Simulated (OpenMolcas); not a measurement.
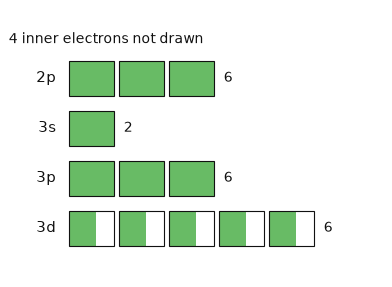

The outer shells of the leading configuration of the lowest level: a box for each of the 2l + 1 orbitals, shaded by the share of the shell that is filled, with the electron count at the right.

# Multiconfigurational calculation: Fe²⁺ (part 1 of 2)

- system: Fe²⁺, among 4 point charges of −1 e at 1.58 Å, tetrahedron (Td), whose field is part of the energies.
- method: state-averaged CASSCF, active space 6 electrons in the shell 3d, basis ANO-RCC-VDZP, DKH2 scalar Hamiltonian, spin-orbit coupling by RASSI with atomic mean-field integrals (OpenMolcas)

Input file:
```
&GATEWAY
Coord
1

Fe 0.0 0.0 0.0
Basis=ANO-RCC-VDZP
Group=NoSym
NoMove
AngMom=0.0 0.0 0.0
AMFI
XField
4 Angstrom 0
0.912213 0.912213 0.912213 -1.000000
0.912213 -0.912213 -0.912213 -1.000000
-0.912213 0.912213 -0.912213 -1.000000
-0.912213 -0.912213 0.912213 -1.000000
&SEWARD
&RASSCF
FileOrb=start.orb
Symmetry=1
Spin=5
nActEl=6 0 0
Inactive=9
Ras2=5
CIRoot=5 5 1
SDav=5
CIMx=300
Iter=120 100
PrWF=0.3
OrbListing=Nothing
MaxOrb=0
>>> COPY $Project.JobIph JOB001
&RASSCF
FileOrb=start.orb
Symmetry=1
Spin=3
nActEl=6 0 0
Inactive=9
Ras2=5
CIRoot=45 45 1
SDav=45
CIMx=300
Iter=120 100
PrWF=0.3
OrbListing=Nothing
MaxOrb=0
>>> COPY $Project.JobIph JOB002
&RASSCF
FileOrb=start.orb
Symmetry=1
Spin=1
nActEl=6 0 0
Inactive=9
Ras2=5
CIRoot=50 50 1
SDav=50
CIMx=300
Iter=120 100
PrWF=0.3
OrbListing=Nothing
MaxOrb=0
>>> COPY $Project.JobIph JOB003
&RASSI
NrOfJobIphs=3 5 45 50
1 2 3 4 5
1 2 3 4 5 6 7 8 9 10 11 12 13 14 15 16 17 18 19 20 21 22 23 24 25 26 27
28 29 30 31 32 33 34 35 36 37 38 39 40 41 42 43 44 45
1 2 3 4 5 6 7 8 9 10 11 12 13 14 15 16 17 18 19 20 21 22 23 24 25 26 27
28 29 30 31 32 33 34 35 36 37 38 39 40 41 42 43 44 45 46 47 48 49 50
IphNames
JOB001
JOB002
JOB003
EJob
SpinOrbit
DIPRint=1.0
SOCoupling=1000.0
Subsets=2
Property=9
'ANGMOM' 1 'ANGMOM' 2 'ANGMOM' 3 'MLTPL  1' 1 'MLTPL  1' 2 'MLTPL  1' 3
'AMFI' 1 'AMFI' 2 'AMFI' 3
SOProperty=3
'ANGMOM' 1 'ANGMOM' 2 'ANGMOM' 3
```

The file start.orb holds starting orbitals from an earlier step. A driver script formed the levels outside the program, from RASSI's spin-orbit matrix and the active-space energies, averaged over the components of each term or state.

Hardware: 1 CPU thread, shared host.

Launched with:
```bash
OMP_NUM_THREADS=1 MOLCAS_MEM=1689 MOLCAS_PROJECT=a pymolcas a.inp > a.log  # once for each step of the input, in one work folder
```

Log (extracts):
```
--- SEWARD ---
Basis set label: FE.ANO-RCC...5S4P2D1F.

      Electronic valence basis set:
      ------------------
      Associated Effective Charge  26.000000 au
      Associated Actual Charge     26.000000 au
      Nuclear Model: Point charge

      Shell  nPrim  nBasis  Cartesian Spherical Contaminant
         s      21       5        X
         p      15       4        X
         d      10       2                 X
         f       6       1                 X
                  Relativistic Douglas-Kroll-Hess integrals:
                    - DKH order of Hamiltonian: 2
                    - DKH order of Properties : 0
                  Atomic mean-field integrals
--- RASSCF ---
Wave function specifications:
      -----------------------------

      Number of closed shell electrons          18
      Number of electrons in active shells       6
      Max number of holes in RAS1 space          0
      Max nr of electrons in RAS3 space          0
      Number of inactive orbitals                9
      Number of active orbitals                  5
      Number of secondary orbitals              20
      Spin quantum number                      2.0
      State symmetry                             1
Orbital specifications:
      -----------------------

      Symmetry species                           1
                                                 a
      Frozen orbitals                            0
      Inactive orbitals                          9
      Active orbitals                            5
      RAS1 orbitals                              0
      RAS2 orbitals                              5
      RAS3 orbitals                              0
      Secondary orbitals                        20
      Deleted orbitals                           0
      Number of basis functions                 34
      Number of CSFs                             5
      Number of root(s) required                 5
      Iter CI   SX   CI       RASSCF       Energy    max ROT     max BLB   max BLB  Level Ln srch  Step   QN
          iter iter root      energy       change     param      element    value   shift minimum  type update
 Nr of preliminary CI iterations:   1
      Total energies have been shifted. Add                -1000.00 au
        1   1    7    0  -273.17540794    0.00E+00  -7.57E-02   13  26 1  1.48E-01*  0.19   0.00    SX    NO
        2   1    7    0  -273.20653239   -3.11E-02*  4.06E-02    9  22 1  1.42E-01*  0.36   0.00    SX    NO
        3   1    7    0  -273.21655087   -1.00E-02* -2.59E-02    7  20 1 -7.84E-02*  0.24   0.00    SX    NO
        4   1    7    0  -273.21940318   -2.85E-03*  1.73E-02    9  22 1  5.33E-02*  0.32   0.00    SX    NO
        5   1    7    0  -273.22078899   -1.39E-03*  6.88E-03    9  22 1 -3.61E-02*  0.27   0.61    QN   YES
        6   1    6    0  -273.22179000   -1.00E-03* -1.02E-03    9  22 1 -1.06E-03*  0.28   1.02    QN   YES
        7   1    5    0  -273.22179509   -5.09E-06* -6.01E-04   11  17 1  3.68E-04*  0.28   1.59    LS   YES
        8   1    5    0  -273.22179590   -8.09E-07*  1.23E-04    8  21 1  4.50E-04*  0.28   1.00    QN   YES
        9   1    4    0  -273.22179608   -1.77E-07*  1.98E-05    9  22 1  5.07E-05   0.28   1.12    QN   YES
       10   1    3    0  -273.22179608   -4.30E-09  -7.92E-06   12  25 1  1.21E-05   0.28   1.17    QN   YES
      Convergence after 10 iterations
       11   1    3    0  -273.22179608   -2.82E-10  -7.92E-06   14  27 1  2.70E-06   0.28   1.17    QN   YES
      Natural orbitals and occupation numbers for root  1
      sym 1:   1.000000   1.000000   1.000000   1.000000   2.000000
      Natural orbitals and occupation numbers for root  2
      sym 1:   1.000000   1.000000   2.000000   1.000000   1.000000
      Natural orbitals and occupation numbers for root  3
      sym 1:   2.000000   1.000000   1.000000   1.000000   1.000000
::    RASSCF root number  1 Total energy:  -1273.22937405
::    RASSCF root number  2 Total energy:  -1273.22937405
::    RASSCF root number  3 Total energy:  -1273.21674410
::    RASSCF root number  4 Total energy:  -1273.21674410
::    RASSCF root number  5 Total energy:  -1273.21674410
--- RASSCF ---
Wave function specifications:
      -----------------------------

      Number of closed shell electrons          18
      Number of electrons in active shells       6
      Max number of holes in RAS1 space          0
      Max nr of electrons in RAS3 space          0
      Number of inactive orbitals                9
      Number of active orbitals                  5
      Number of secondary orbitals              20
      Spin quantum number                      1.0
      State symmetry                             1
Orbital specifications:
      -----------------------

      Symmetry species                           1
                                                 a
      Frozen orbitals                            0
      Inactive orbitals                          9
      Active orbitals                            5
      RAS1 orbitals                              0
      RAS2 orbitals                              5
      RAS3 orbitals                              0
      Secondary orbitals                        20
      Deleted orbitals                           0
      Number of basis functions                 34
      Number of CSFs                            45
      Number of root(s) required                45
      Iter CI   SX   CI       RASSCF       Energy    max ROT     max BLB   max BLB  Level Ln srch  Step   QN
          iter iter root      energy       change     param      element    value   shift minimum  type update
 Nr of preliminary CI iterations:   1
      Total energies have been shifted. Add                -1000.00 au
        1   1    6    0  -273.06886512    0.00E+00   1.08E-02   13  26 1 -1.94E-02*  0.28   0.00    SX    NO
        2   1    7    0  -273.06951820   -6.53E-04*  5.01E-03    9  22 1 -2.23E-02*  0.26   0.00    SX    NO
        3   1    6    0  -273.06965757   -1.39E-04* -4.02E-03    9  22 1  1.05E-02*  0.27   0.00    SX    NO
        4   1    6    0  -273.06971769   -6.01E-05* -2.75E-03    9  22 1 -8.59E-03*  0.26   0.00    SX    NO
        5   1    6    0  -273.06974562   -2.79E-05* -1.13E-03    9  22 1  5.73E-03*  0.27   0.59    LS   YES
        6   1    5    0  -273.06977318   -2.76E-05*  1.60E-04    9  22 1 -1.58E-04*  0.27   1.01    QN   YES
        7   1    5    0  -273.06977330   -1.25E-07*  1.03E-04   13  18 1  5.68E-05   0.27   1.64    LS   YES
        8   1    4    0  -273.06977333   -2.27E-08*  1.47E-05   14  27 1  3.10E-05   0.27   1.00    QN   YES
        9   1    4    0  -273.06977333   -2.62E-09   5.53E-06    9  22 1  1.15E-05   0.27   1.36    QN   YES
      Convergence after  9 iterations
       10   1    4    0  -273.06977333   -2.37E-10   5.53E-06    9  19 1 -4.78E-07   0.27   1.36    QN   YES
      Natural orbitals and occupation numbers for root  1
      sym 1:   0.427822   1.007826   1.747168   0.999762   1.817423
      Natural orbitals and occupation numbers for root  2
      sym 1:   1.011905   0.432280   1.839434   0.995994   1.720387
      Natural orbitals and occupation numbers for root  3
      sym 1:   0.428046   0.995764   1.820602   1.012049   1.743539
::    RASSCF root number  1 Total energy:  -1273.13322809
::    RASSCF root number  2 Total energy:  -1273.13322809
::    RASSCF root number  3 Total energy:  -1273.13322809
::    RASSCF root number  4 Total energy:  -1273.12796774
::    RASSCF root number  5 Total energy:  -1273.12796774
::    RASSCF root number  6 Total energy:  -1273.12225052
::    RASSCF root number  7 Total energy:  -1273.12225052
::    RASSCF root number  8 Total energy:  -1273.12225052
::    RASSCF root number  9 Total energy:  -1273.12133634
::    RASSCF root number 10 Total energy:  -1273.12133634
::    RASSCF root number 11 Total energy:  -1273.12133634
::    RASSCF root number 12 Total energy:  -1273.11303737
::    RASSCF root number 13 Total energy:  -1273.11303737
::    RASSCF root number 14 Total energy:  -1273.11303737
::    RASSCF root number 15 Total energy:  -1273.11170004
::    RASSCF root number 16 Total energy:  -1273.10748222
::    RASSCF root number 17 Total energy:  -1273.10748222
::    RASSCF root number 18 Total energy:  -1273.10748222
::    RASSCF root number 19 Total energy:  -1273.10283337
::    RASSCF root number 20 Total energy:  -1273.09888628
::    RASSCF root number 21 Total energy:  -1273.09888628
::    RASSCF root number 22 Total energy:  -1273.09888628
::    RASSCF root number 23 Total energy:  -1273.09794963
::    RASSCF root number 24 Total energy:  -1273.09794963
::    RASSCF root number 25 Total energy:  -1273.09640459
::    RASSCF root number 26 Total energy:  -1273.09640459
::    RASSCF root number 27 Total energy:  -1273.09640459
::    RASSCF root number 28 Total energy:  -1273.08961818
::    RASSCF root number 29 Total energy:  -1273.08961818
::    RASSCF root number 30 Total energy:  -1273.08961818
--- RASSCF ---
Wave function specifications:
      -----------------------------

      Number of closed shell electrons          18
      Number of electrons in active shells       6
      Max number of holes in RAS1 space          0
      Max nr of electrons in RAS3 space          0
      Number of inactive orbitals                9
      Number of active orbitals                  5
      Number of secondary orbitals              20
      Spin quantum number                      0.0
      State symmetry                             1
Orbital specifications:
      -----------------------

      Symmetry species                           1
                                                 a
      Frozen orbitals                            0
      Inactive orbitals                          9
      Active orbitals                            5
      RAS1 orbitals                              0
      RAS2 orbitals                              5
      RAS3 orbitals                              0
      Secondary orbitals                        20
      Deleted orbitals                           0
      Number of basis functions                 34
      Number of CSFs                            50
      Number of root(s) required                50
      Iter CI   SX   CI       RASSCF       Energy    max ROT     max BLB   max BLB  Level Ln srch  Step   QN
          iter iter root      energy       change     param      element    value   shift minimum  type update
 Nr of preliminary CI iterations:   1
      Total energies have been shifted. Add                -1000.00 au
        1   1    6    0  -272.99421428    0.00E+00   4.71E-03   13  26 1 -8.40E-03*  0.27   0.00    SX    NO
        2   1    6    0  -272.99437193   -1.58E-04* -2.15E-03    9  21 1 -9.40E-03*  0.25   0.00    SX    NO
        3   1    6    0  -272.99440730   -3.54E-05* -1.84E-03    9  21 1  4.60E-03*  0.26   0.00    SX    NO
        4   1    6    0  -272.99442308   -1.58E-05* -1.24E-03    9  21 1 -3.81E-03*  0.26   0.00    SX    NO
        5   1    6    0  -272.99443084   -7.75E-06* -5.17E-04    9  21 1  2.61E-03*  0.26   0.58    LS   YES
        6   1    5    0  -272.99443905   -8.21E-06*  7.69E-05    9  21 1 -6.60E-05   0.26   1.00    QN   YES
        7   1    4    0  -272.99443908   -3.51E-08*  5.87E-05   13  18 1  2.79E-05   0.26   1.70    QN   YES
        8   1    3    0  -272.99443909   -7.73E-09   1.80E-06    9  21 1  4.89E-06   0.26   1.02    QN   YES
      Convergence after  8 iterations
        9   1    3    0  -272.99443909   -5.48E-11   1.80E-06    9  21 1  1.41E-06   0.26   1.02    QN   YES
      Natural orbitals and occupation numbers for root  1
      sym 1:   0.708191   1.148880   1.667016   0.736627   1.739287
      Natural orbitals and occupation numbers for root  2
      sym 1:   0.992505   0.580252   1.739287   1.020941   1.667016
      Natural orbitals and occupation numbers for root  3
      sym 1:   1.261837   0.727209   1.762148   0.415177   1.833629
::    RASSCF root number  1 Total energy:  -1273.08352440
::    RASSCF root number  2 Total energy:  -1273.08352440
::    RASSCF root number  3 Total energy:  -1273.08303536
::    RASSCF root number  4 Total energy:  -1273.08303536
::    RASSCF root number  5 Total energy:  -1273.08303536
::    RASSCF root number  6 Total energy:  -1273.07783262
::    RASSCF root number  7 Total energy:  -1273.07497550
::    RASSCF root number  8 Total energy:  -1273.07497550
::    RASSCF root number  9 Total energy:  -1273.07497550
::    RASSCF root number 10 Total energy:  -1273.07373401
::    RASSCF root number 11 Total energy:  -1273.07287771
::    RASSCF root number 12 Total energy:  -1273.07287771
::    RASSCF root number 13 Total energy:  -1273.07287771
::    RASSCF root number 14 Total energy:  -1273.06712869
::    RASSCF root number 15 Total energy:  -1273.06712869
::    RASSCF root number 16 Total energy:  -1273.06712869
::    RASSCF root number 17 Total energy:  -1273.06285002
::    RASSCF root number 18 Total energy:  -1273.06285002
::    RASSCF root number 19 Total energy:  -1273.05479793
::    RASSCF root number 20 Total energy:  -1273.05479793
::    RASSCF root number 21 Total energy:  -1273.05479793
::    RASSCF root number 22 Total energy:  -1273.05257456
::    RASSCF root number 23 Total energy:  -1273.03418229
::    RASSCF root number 24 Total energy:  -1273.03418229
::    RASSCF root number 25 Total energy:  -1273.03391906
::    RASSCF root number 26 Total energy:  -1273.02116112
::    RASSCF root number 27 Total energy:  -1273.02116112
::    RASSCF root number 28 Total energy:  -1273.02116112
::    RASSCF root number 29 Total energy:  -1272.99637621
::    RASSCF root number 30 Total energy:  -1272.99637621
```

(Continued in part 2.) Outcome of the run: converged.

Run time: the OpenMolcas run behind this took 37 s of wall time on one thread (processor not recorded).
